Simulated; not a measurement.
# GeSe (Pnma): how G0W0 depends on its starting point

How much of the starting functional survives in the G0W0 gap of GeSe (Pnma)?

Calculated with an electronic-structure code; G0W0 on several functionals, plane waves, PAW.

The database entry behind the starting cell differs from later determinations by our own check (about 0.3 % short), so it need not match the best structure at ambient conditions.

In doubt: masses and optical values from hybrid runs of this build are listed as unsure (step 5), which bears on the screening that GW takes from such a start.

**1. Set-up**

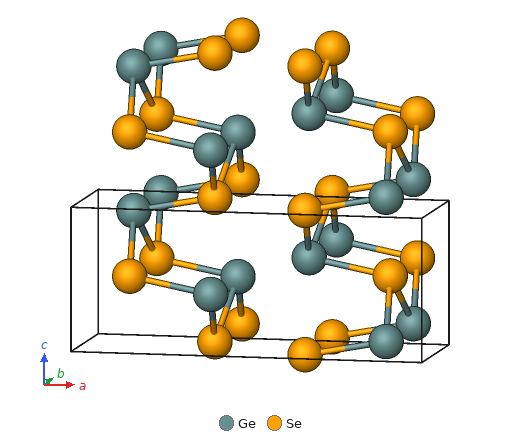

The starting structure, seen slightly off an axis (germanium teal, selenium orange). 1×2×2 cells are drawn. Some periodic images of atoms are drawn too.

Coordinates:

```cif
data_structure
_symmetry_space_group_name_H-M 'Pnma'
_symmetry_Int_Tables_number 62
_cell_length_a 10.7900
_cell_length_b 3.8200
_cell_length_c 4.3800
_cell_angle_alpha 90.000
_cell_angle_beta 90.000
_cell_angle_gamma 90.000
_cell_volume 180.53
loop_
_atom_site_label
_atom_site_type_symbol
_atom_site_symmetry_multiplicity
_atom_site_Wyckoff_symbol
_atom_site_fract_x
_atom_site_fract_y
_atom_site_fract_z
_atom_site_occupancy
Ge1 Ge 4 c 0.12100 0.75000 0.89400 1
Se1 Se 4 c 0.85200 0.75000 0.49700 1
```

The cell and positions come from the Crystallography Open Database and are kept as given unless a step says otherwise. The default PAW set here is soft_2. Its files were made with PBE.

**2. G0W0 on PBEsol**

Now the one-shot GW correction: screening in the RPA, then the self-energy of the levels asked for.

This step: G0W0 on PBEsol, plane waves, PAW.

File input.yaml:

```yaml
crystal:
  lattice:
    - [10.79, 0.0, 0.0]
    - [0.0, 3.82, 0.0]
    - [0.0, 0.0, 4.38]
  atoms:
    - { symbol: Ge, position: [0.121, 0.75, 0.894] }
    - { symbol: Ge, position: [0.621, 0.75, 0.606] }
    - { symbol: Ge, position: [0.379, 0.25, 0.394] }
    - { symbol: Ge, position: [0.879, 0.25, 0.106] }
    - { symbol: Se, position: [0.852, 0.75, 0.497] }
    - { symbol: Se, position: [0.352, 0.75, 0.003] }
    - { symbol: Se, position: [0.648, 0.25, 0.997] }
    - { symbol: Se, position: [0.148, 0.25, 0.503] }
kpoints:
  mp_grid: { grid: [2, 4, 4] }
hamiltonian:
  xc: pbesol
scf:
  occupations: { method: fixed }
gw:
  n_empty_bands: 409
  ecut_chi: 100
  qp_bands: [v2, c2]
  qp_kpoints: band_edges
  screening: { model: contour_deformation }
```

Started as:

```
dft run input.yaml --threads 3 --pin off --max-ram 64512MiB --backend cuda --events-out ev --progress --plain --runs-dir out --devices 1 --max-vram 24GiB  # rebuilt from the run's record
```

Numbers of over 12 decimals in the logs are rounded to 6 here.

What it wrote:

```text
GPUs: using 1 of 1 available (devices: 1).
Engine: dft, x86_64-unknown-linux-gnu
Pseudopotentials: kind: paw
Pseudopotential: Ge, paw, valence charge 14, recommended cutoff 420 eV (normal), Ge.paw
Pseudopotential: Se, paw, valence charge 16, recommended cutoff 420 eV (normal), Se.paw
Functional definition: PBEsol
  exchange = pbesol_x
  correlation = pbesol_c
device memory: the entry about to start is reckoned to put 3.3 GiB on a device that reports 69.1 GiB free (of which the cap on the GPU budget leaves the run 24.0 GiB)
GPU FFT provider: cuFFT
GPU libraries: cuBLAS 13.8.1, cuFFT 12.4.0, cuSOLVER 12.3.2
Crystal: 8 atoms, lattice volume = 180.534 Å³
Basis set: ecut = 420 eV, 3547 PW (Γ)
Bands: 72, of which v1, the nominal top of the filled ones, is band 60 counted from 1 (59 counted from 0)
Symmetry: 8 space group operations
Space group: Pnma (ITA 62), of the structure as read, at distance tolerance 5.7e-5 Å
k-points: 18 of 32
Non-local potential: Ge, projectors of the file, l = 0: 2, l = 1: 2, l = 2: 3, l = 3: 1
Non-local potential: Se, projectors of the file, l = 0: 2, l = 1: 2, l = 2: 3, l = 3: 1
PAW form: soft (Blöchl's): semilocal exchange-correlation on the pseudo side does not see the compensation charge
PAW frozen core: Ge, regenerated for the run's functional, and the local potential with it (the file was generated under x = pbe(κ = 0.804, μ = 0.219515), c = pbe(β = 0.066725))
PAW frozen core: Se, regenerated for the run's functional, and the local potential with it (the file was generated under x = pbe(κ = 0.804, μ = 0.219515), c = pbe(β = 0.066725))
PAW one-centre angular grid: Ge, 590 points (default); XC on 64 Gauss nodes
PAW one-centre angular grid: Se, 590 points (default); XC on 64 Gauss nodes
Initial density: superposition of atomic densities (neutral atoms: chi_scale 0, normalization atom), corrected by the library's trained network
Initial wavefunctions: pseudopotential atomic-orbital guess
GPU buffer pool allocated for 60750 grid points (all kernels)
GPU transforms: local potential and band sums: pruned to the plane-wave sphere, on 75×25×30
Functional: x = pbesol(κ = 0.804, μ = 0.123457), c = pbesol(β = 0.046)
SCF iter   1: F=—  HF=-38712.678703 eV  |F-HF|=—  |Δ(HF+E_count)|=         —  Δρ=2.68e-3  dr2=1.92e-2  ethr=1.77e-3  ⟨swp⟩=4.8  Hψ=3900  notcnv=0  defer=170
preconditioner: auto → Resta (q_TF=auto, 2.549 Å⁻¹)  ε∞=2.8  [insulator: Δε(μ)=0.650 eV  Ē_g=18.657 eV  n_scr=56 (ndim 8)  ℏωp=24.7 eV  f_vac=0.000  ε∞_Penn≈2.8]
SCF iter   2: F=—  HF=-38712.670879 eV  |F-HF|=—  |Δ(HF+E_count)|=   7.82e-3  Δρ=1.17e-3  dr2=2.35e-3  ethr=1.60e-5  ⟨swp⟩=3.0  Hψ=2618  notcnv=0  defer=174
SCF iter   3: F=—  HF=-38712.670882 eV  |F-HF|=—  |Δ(HF+E_count)|=   3.72e-6  Δρ=5.19e-4  dr2=4.26e-4  ethr=1.96e-6  ⟨swp⟩=2.0  Hψ=1433  notcnv=0  defer=174
SCF iter   4: F=—  HF=-38712.670934 eV  |F-HF|=—  |Δ(HF+E_count)|=   5.13e-5  Δρ=6.44e-5  dr2=7.43e-6  ethr=3.55e-7  ⟨swp⟩=2.0  Hψ=1554  notcnv=0  defer=103
SCF iter   5: F=—  HF=-38712.670937 eV  |F-HF|=—  |Δ(HF+E_count)|=   3.32e-6  Δρ=2.08e-5  dr2=5.35e-7  ethr=6.19e-9  ⟨swp⟩=2.0  Hψ=1914  notcnv=0  defer=102
SCF iter   6: F=—  HF=-38712.670938 eV  |F-HF|=—  |Δ(HF+E_count)|=   5.78e-7  Δρ=1.03e-5  dr2=1.77e-7  ethr=8.33e-11  ⟨swp⟩=8.4  Hψ=4860  notcnv=0
SCF iter   7: F=-38712.670937 eV  HF=-38712.670937 eV  |F-HF|=4.37e-11  |Δ(HF+E_count)|=   9.22e-8  Δρ=1.43e-6  dr2=3.16e-9  ethr=8.33e-11  ⟨swp⟩=3.0  Hψ=3044  notcnv=0
SCF 1 converged in 7 iterations: F = -38712.670937 eV  dr2 = 3.16e-9
  greatest PAW one-centre occupation: 1.000 electrons in one spin orbital (limit 2), on the Se atom at site 7 (counted from 0), in its partial waves of l = 2
device memory: the entry about to start is reckoned to put 4.1 GiB (of the 4.2 GiB reckoned in all, the device holds 0.1 GiB already) on a device that reports 68.9 GiB free (of which the cap on the GPU budget leaves the run 23.9 GiB)
NSCF: frozen V_eff on 18 k-points
the band table was solved once the SCF had ended and its energy, with any forces and stress, was formed, with the checks that follow a solve (4731 applications of the Hamiltonian). They found nothing against the state; the energy, forces and stress were not computed again (output.eigenvalues in the input reference)
device memory: the entry about to start is reckoned to put 5.3 GiB on a device that reports 69.0 GiB free (of which the cap on the GPU budget leaves the run 24.0 GiB)
NSCF: frozen V_eff on 18 k-points
G₀W₀ screening: q 1/18
[... further progress lines ...]
SCF converged after 7 iterations
Free energy (F): -38712.670937 eV
Harris-Foulkes:  -38712.670937 eV  (|F-HF|=4.37e-11)
Internal energy: -38712.670937 eV  (E = F + TS)
E sigma→0 (E₀):  -38712.670937 eV
Fermi energy:    8.662057 eV
--- Per-component energies (eV) ---
  E_band       = -2068.633701
  E_kinetic    = 912.951175
  E_local      = -18650.735946  (includes V_loc(G=0)·N_el)
  E_nonlocal   = -706.141471
  E_hartree    = 8686.336809
  E_xc         = -712.614660
  E_vxc        = -649.765750  (∫ρ·V_xc dr)
  E_paw        = -15369.260854  (= ΣΔE_a)
  E_vpaw       = -347.611485  (= ΣTr[D̂ρ^β])
  E_aug_tail   = -0.001235  (compensation charges beyond the density's cutoff)
  E_ewald      = -12880.910302
  E_core_change = 7.705547  (= ΣΔE_core)
  E_smearing   = -0.000000  (= −TS)
  E_closure    = -0.000000  (closes the sum)
  Σ components = -38712.670937   (vs F -38712.670937, Δ=0.00e0)
--- Band table (eV; the first three rows and the last of 18) ---
  k-point 0: bands = [... 56 lower, 7.4336, 7.6429, 7.9244, 8.6621, 9.3435, 11.3431, 11.4259, 11.4780, ... 8 higher]
  k-point 1: bands = [... 56 lower, 7.3856, 7.7351, 8.4163, 8.5307, 9.7443, 10.2209, 10.8106, 11.1374, ... 8 higher]
  k-point 2: bands = [... 56 lower, 7.7198, 7.7198, 8.3481, 8.3481, 10.0584, 10.0584, 10.8104, 10.8104, ... 8 higher]
  k-point 17: bands = [... 56 lower, 7.2527, 7.2527, 7.2527, 7.2527, 11.2561, 11.2561, 11.2561, 11.2561, ... 8 higher]
--- G₀W₀: contour deformation, 7 samples at zero and on the imaginary axis and 1 off it, 32 q-points, 409 empty bands' worth ---
  eigenvalues of the whole cell's RPA ε∞ on this k-mesh (on a slab, of 1 + 4πα/V) = 13.5695, 14.5604, 23.2593; static W/v taken at q = 0 is 0.061647
  bands read: the sum over 469 bands ends inside a degenerate multiplet in 14 slots, whose members it reads at an even weight; the widest, k=15: bands 469 to 472 (counted from 1) at 1/4 each
  gw.qp_kpoints: band_edges: 11 of 18 stored k-points solved, in 1 pass; an edge of the gap read off the rows below is read off those points alone
    valence top: of the k-points left out ik 10 came nearest to being solved in a further pass, in band 59 (counted from 1, as in the quasiparticle table): it holds the edge there only if its correction is more favourable than any solved in that band by at least 0.465 eV; those differ by 0.144 eV
    conduction bottom: of the k-points left out ik 5 came nearest to being solved in a further pass, in band 62 (counted from 1, as in the quasiparticle table): it holds the edge there only if its correction is more favourable than any solved in that band by at least 1.083 eV; those differ by 0.095 eV
    ik  band        ε_KS         Σx   Σc(E_QP)       V_xc       Z   E_QP_lin       E_QP  E_QP is
     0    59      7.9244   -16.2406     1.5071   -14.4311  0.7437     7.6201     7.6220  root
     0    60      8.6621   -16.4209     1.0430   -15.1456  0.7537     8.4289     8.4297  root
     0    61      9.3435    -8.6778    -3.4326   -12.2594  0.7712     9.4927     9.4924  root
     0    62     11.3431    -7.8878    -4.0206   -12.0352  0.7627    11.4702    11.4698  root
     1    59      8.4163   -16.6229     1.1255   -15.2642  0.7524     8.1822     8.1831  root
     1    60      8.5307   -16.3376     0.9255   -15.2078  0.7536     8.3258     8.3264  root
     1    61      9.7443    -8.7069    -3.5712   -12.4569  0.7695     9.9235     9.9231  root
     1    62     10.2209    -9.4739    -3.6144   -13.3098  0.7694    10.4432    10.4425  root
     2    59      8.3481   -15.6384     0.6412   -14.8358  0.7572     8.1863     8.1867  root
     2    60      8.3481   -15.6384     0.6412   -14.8358  0.7572     8.1863     8.1867  root
     2    61     10.0584    -9.9770    -3.3570   -13.5095  0.7679    10.2343    10.2339  root
     2    62     10.0584    -9.9770    -3.3570   -13.5095  0.7679    10.2343    10.2339  root
     3    59      7.9772   -15.8479     1.2371   -14.3296  0.7478     7.6945     7.6961  root
     3    60      8.1815   -16.1648     1.0090   -14.9202  0.7519     7.9450     7.9459  root
     3    61      9.7911    -8.6755    -3.6523   -12.5164  0.7696     9.9803     9.9797  root
     3    62      9.8606    -8.8260    -3.5227   -12.5200  0.7698    10.0322    10.0318  root
     4    59      7.7071   -15.9479     1.3729   -14.2913  0.7441     7.4217     7.4234  root
     4    60      8.0631   -16.0175     1.1605   -14.5960  0.7500     7.8009     7.8022  root
     4    61      9.7092    -9.4140    -3.5141   -13.1453  0.7709     9.9271     9.9264  root
     4    62     10.3560    -8.6285    -3.7378   -12.5491  0.7654    10.5393    10.5388  root
     6    59      7.5257   -16.1284     1.3514   -14.5013  0.7449     7.2484     7.2500  root
     6    60      7.5257   -16.1284     1.3514   -14.5013  0.7449     7.2484     7.2500  root
     6    61      9.8310    -8.3438    -3.5474   -12.0324  0.7714     9.9724     9.9722  root
     6    62      9.8310    -8.3438    -3.5474   -12.0324  0.7714     9.9724     9.9722  root
[...]
12    59      8.2563   -16.4349     1.1708   -15.0053  0.7514     7.9965     7.9976  root
    12    60      8.2563   -16.4349     1.1708   -15.0053  0.7514     7.9965     7.9976  root
    12    61     10.2414    -9.2136    -3.6121   -13.0160  0.7657    10.4323    10.4317  root
    12    62     10.2414    -9.2136    -3.6121   -13.0160  0.7657    10.4323    10.4317  root
    15    59      7.1311   -15.5132     1.3686   -13.8607  0.7407     6.8453     6.8472  root
    15    60      7.1311   -15.5132     1.3686   -13.8607  0.7407     6.8453     6.8472  root
    15    61     10.1868    -9.3735    -3.5947   -13.1591  0.7670    10.3784    10.3778  root
    15    62     10.1868    -9.3735    -3.5947   -13.1591  0.7670    10.3784    10.3778  root
```

Wall time 26 s (1 × NVIDIA H100 80GB HBM3 (shared by 3 runs) with 3 threads of AMD EPYC 7R13 (Zen 3), shared host); peak memory 2.2 GiB; 41 s of CPU time.

This step gave:

| Quantity | Value |
| --- | --- |
| bands summed | 469 |
| RPA ε∞ on this mesh (eigenvalues) | 13.57, 14.56, 23.26 |
| plane waves in the screening matrix | 397 |
| q-points in the mesh | 32 |
| G0W0 gap on the mesh | 1.063 eV |
| k of the valence top | 0, 0, 0 |
| k of the conduction bottom | 0, 0, 0 |
| starting gap on the mesh | 0.6815 eV |
| Z at the valence top | 0.7537 |
| Z at the conduction bottom | 0.7712 |
| least direct G0W0 gap on the computed points | 1.063 eV |

The gap on the mesh goes from 0.68 eV to 1.06 eV, a correction of +0.38 eV. Between the two edge states, bare exchange in place of the xc potential would open the gap by 4.86 eV, and correlation takes back 4.48 eV.

**3. G0W0 on LDA**

One-shot GW remembers its start. Another functional's orbitals and levels show by how much.

This step: G0W0 on LDA, plane waves, PAW.

Edit input.yaml of step 2 so:

```diff
@@ -17,3 +17,3 @@
 hamiltonian:
-  xc: pbesol
+  xc: lda
 scf:
```

What it wrote:

```text
GPUs: using 1 of 1 available (devices: 1).
[...]
GPU FFT provider: cuFFT
GPU libraries: cuBLAS 13.8.1, cuFFT 12.4.0, cuSOLVER 12.3.2
Crystal: 8 atoms, lattice volume = 180.534 Å³
Basis set: ecut = 420 eV, 3547 PW (Γ)
Bands: 72, of which v1, the nominal top of the filled ones, is band 60 counted from 1 (59 counted from 0)
Symmetry: 8 space group operations
[...]
k-points: 18 of 32
[...]
GPU buffer pool allocated for 60750 grid points (all kernels)
[...]
SCF iter   1: F=—  HF=-38397.658730 eV  |F-HF|=—  |Δ(HF+E_count)|=         —  Δρ=4.56e-3  dr2=2.26e-2  ethr=1.77e-3  ⟨swp⟩=4.7  Hψ=3897  notcnv=0  defer=169
[...]
SCF iter   7: F=-38397.647353 eV  HF=-38397.647353 eV  |F-HF|=7.28e-9  |Δ(HF+E_count)|=   1.27e-8  Δρ=2.13e-6  dr2=9.03e-9  ethr=8.33e-11  ⟨swp⟩=8.4  Hψ=4464  notcnv=0
SCF 1 converged in 7 iterations: F = -38397.647353 eV  dr2 = 9.03e-9
[...]
NSCF: frozen V_eff on 18 k-points
[...]
G₀W₀ screening: q 1/18
[... further progress lines ...]
SCF converged after 7 iterations
Free energy (F): -38397.647353 eV
[...]
Internal energy: -38397.647353 eV  (E = F + TS)
E sigma→0 (E₀):  -38397.647353 eV
Fermi energy:    8.462061 eV
[...]
--- Band table (eV; the first three rows and the last of 18) ---
  k-point 0: bands = [... 56 lower, 7.2640, 7.4490, 7.7418, 8.4621, 9.1456, 11.1833, 11.2563, 11.2633, ... 8 higher]
  k-point 1: bands = [... 56 lower, 7.2189, 7.5450, 8.2191, 8.3204, 9.5429, 10.0115, 10.6086, 10.9369, ... 8 higher]
  k-point 2: bands = [... 56 lower, 7.5176, 7.5176, 8.1411, 8.1411, 9.8460, 9.8460, 10.5793, 10.5793, ... 8 higher]
  k-point 17: bands = [... 56 lower, 7.0697, 7.0697, 7.0697, 7.0697, 11.0704, 11.0704, 11.0704, 11.0704, ... 8 higher]
[...]
0    59      7.7418   -16.3138     1.4575   -14.7068  0.7430     7.5920     7.5924  root
     0    60      8.4621   -16.5025     1.0018   -15.4365  0.7528     8.3978     8.3979  root
     0    61      9.1456    -8.7313    -3.4805   -12.5262  0.7706     9.4614     9.4600  root
     0    62     11.1833    -7.9913    -4.0750   -12.3300  0.7611    11.4484    11.4470  root
     1    59      8.2191   -16.7100     1.0863   -15.5567  0.7515     8.1521     8.1522  root
     1    60      8.3204   -16.4025     0.8878   -15.4847  0.7525     8.2904     8.2904  root
     1    61      9.5429    -8.7662    -3.6186   -12.7307  0.7688     9.8907     9.8888  root
     1    62     10.0115    -9.5353    -3.6563   -13.5868  0.7686    10.4093    10.4067  root
[...]
15    59      6.9353   -15.5908     1.3250   -14.1406  0.7398     6.8097     6.8101  root
    15    60      6.9353   -15.5908     1.3250   -14.1406  0.7398     6.8097     6.8101  root
    15    61      9.9855    -9.4367    -3.6437   -13.4394  0.7663    10.3468    10.3445  root
    15    62      9.9855    -9.4367    -3.6437   -13.4394  0.7663    10.3468    10.3445  root
```

Run time: 34 s. Hardware: 1 × NVIDIA H100 80GB HBM3 (shared by 3 runs) with 3 threads; peak memory 2.2 GiB; 49 s of CPU time.

Numbers from this step:

| Item | Value |
| --- | --- |
| bands summed | 469 |
| RPA ε∞ on this mesh (eigenvalues) | 13.52, 14.54, 23.12 |
| plane waves in the screening matrix | 397 |
| q-points in the mesh | 32 |
| G0W0 gap on the mesh | 1.062 eV |
| k of the valence top | 0, 0, 0 |
| k of the conduction bottom | 0, 0, 0 |
| starting gap on the mesh | 0.6835 eV |
| Z at the valence top | 0.7528 |
| Z at the conduction bottom | 0.7706 |
| least direct G0W0 gap on the computed points | 1.062 eV |

Against the run with 2×4×4 mesh, 409 empty bands, screening to 100 eV on PBEsol, the gap moves by −0.001 eV.

**4. G0W0 on PBE**

This step: G0W0 on PBE, plane waves, PAW.

Edit input.yaml of step 3 so:

```diff
@@ -17,3 +17,3 @@
 hamiltonian:
-  xc: lda
+  xc: pbe
 scf:
```

What it wrote:

```text
GPUs: using 1 of 1 available (devices: 1).
[...]
GPU FFT provider: cuFFT
GPU libraries: cuBLAS 13.8.1, cuFFT 12.4.0, cuSOLVER 12.3.2
Crystal: 8 atoms, lattice volume = 180.534 Å³
Basis set: ecut = 420 eV, 3547 PW (Γ)
Bands: 72, of which v1, the nominal top of the filled ones, is band 60 counted from 1 (59 counted from 0)
Symmetry: 8 space group operations
[...]
k-points: 18 of 32
[...]
1    62     10.4118    -9.4416    -3.6044   -13.1510  0.7701    10.5169    10.5167  root
[...]
15    59      7.2763   -15.5597     1.4165   -13.7629  0.7418     6.8925     6.8960  root
    15    60      7.2763   -15.5597     1.4165   -13.7629  0.7418     6.8925     6.8960  root
    15    61     10.3731    -9.3487    -3.5731   -12.9991  0.7679    10.4506    10.4504  root
    15    62     10.3731    -9.3487    -3.5731   -12.9991  0.7679    10.4506    10.4504  root
[key lines of the parts left out:]
SCF converged after 6 iterations
Free energy (F): -39057.959961 eV
Fermi energy:    8.793721 eV
```

Elapsed: 20 s, on 1 × NVIDIA H100 80GB HBM3 (shared by 3 runs) with 3 threads; peak memory 2.2 GiB; 34 s of CPU time.

Numbers from this step:

```
bands summed                                 : 469
RPA ε∞ on this mesh (eigenvalues)            : 13.16, 14.10, 21.60
plane waves in the screening matrix          : 397
G0W0 gap on the mesh                         : 1.075 eV
k of the valence top                         : 0, 0, 0
k of the conduction bottom                   : 0, 0, 0
starting gap on the mesh                     : 0.7349 eV
least direct G0W0 gap on the computed points : 1.075 eV
```

Against the run with 2×4×4 mesh, 409 empty bands, screening to 100 eV on LDA, the gap moves by +0.013 eV, while the start moved by +0.05 eV.

**5. G0W0 on HSE06**

This step: G0W0 on HSE06, plane waves, PAW.

Edit input.yaml of step 4 so:

```diff
@@ -17,3 +17,3 @@
 hamiltonian:
-  xc: pbe
+  xc: hse06
 scf:
```

What it wrote:

```text
GPUs: using 1 of 1 available (devices: 1).
[...]
davidson cushion auto → on  (no smearing: the cushion is to keep the highest requested band from converging to the state above it; pin scf.eigensolver.cushion to override)
[...]
GPU FFT provider: cuFFT
GPU libraries: cuBLAS 13.8.1, cuFFT 12.4.0, cuSOLVER 12.3.2
Crystal: 8 atoms, lattice volume = 180.534 Å³
Basis set: ecut = 420 eV, 3547 PW (Γ)
[...]
1    61     10.1461    -8.3999    -3.5145   -11.8864  0.7937    10.1181    10.1181  root
     1    62     10.6622    -9.1153    -3.6143   -12.7328  0.7935    10.6655    10.6655  root
[...]
15    59      6.8213   -15.5296     1.3299   -14.1229  0.7693     6.7445     6.7447  root
    15    60      6.8213   -15.5296     1.3299   -14.1229  0.7693     6.7445     6.7447  root
    15    61     10.5956    -8.9540    -3.5470   -12.4853  0.7916    10.5799    10.5799  root
    15    62     10.5956    -8.9540    -3.5470   -12.4853  0.7916    10.5799    10.5799  root
[key lines of the parts left out:]
Free energy (F): -39066.972655 eV
Fermi energy:    8.459093 eV
```

It took 1.7 min on 1 × NVIDIA H100 80GB HBM3 (shared by 3 runs) with 3 threads; peak memory 2.9 GiB.

This step gave:

```
bands summed                                 : 469
RPA ε∞ on this mesh (eigenvalues)            : 10.47, 11.07, 14.15
plane waves in the screening matrix          : 397
G0W0 gap on the mesh                         : 1.268 eV
k of the valence top                         : 0, 0, 0
k of the conduction bottom                   : 0, 0, 0
starting gap on the mesh                     : 1.244 eV
least direct G0W0 gap on the computed points : 1.268 eV
```

Against the run with 2×4×4 mesh, 409 empty bands, screening to 100 eV on PBE, the gap moves by +0.19 eV, while the start moved by +0.51 eV.

(Continued in part 2 of 2.)

[Paths, hosts, dates, memory and timing lines, banners, echoed tables and standing remarks are left out of the program output.]

[Logs are printed without paths, hosts, clocks, repeated set-up lines and the standing remarks that a program may print on its own settings, such as how far it seeks lower states.]

[Runs of the session that timed out or met a known fault of the program may be left out.]

[Cells called generated may have been cut or substituted from an entry of the Crystallography Open Database or the Materials Project.]

[Hosts, paths, dates, database ids (printed as entryN), source tags and the programs' standing remarks are cut or masked in the printed files.]
